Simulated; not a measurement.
# Atomic motion in the optical modes of NaHF₂

NaHF₂ in the monoclinic space group C2. Drawn are three of the zone-centre modes. The arrows give direction and relative size of each atom's displacement. Modes computed with PBEsol+D3(BJ) by linear response (a plane-wave cutoff of 420 eV and 6 × 6 × 8 k-points), at the computed lattice constants.

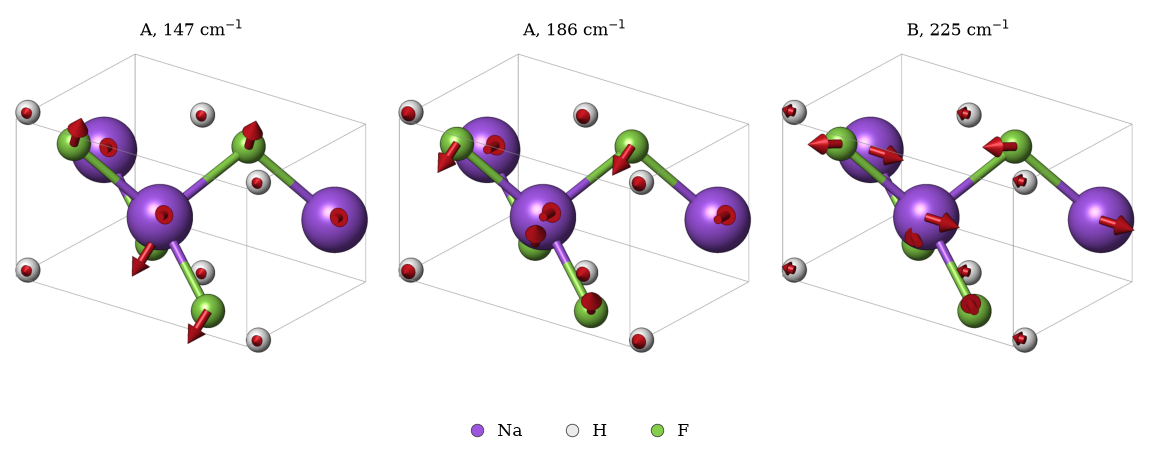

The A mode at 147 cm⁻¹: F has 78 % of the kinetic energy. The A mode at 186 cm⁻¹: F has 59 % of the kinetic energy. It absorbs infrared light. The B mode at 225 cm⁻¹: F has 64 % of the kinetic energy. It absorbs infrared light.

The structure is taken as given: this run doesn't tell whether it is the form that the compound takes at room conditions.

Cost of the run (DFPT phonons, PBEsol+D3(BJ), NaHF2, 4 atoms, k-mesh 6×6×8, cutoff 420 eV): 78 s of wall time on 2 threads of Arm Neoverse V1, shared host.
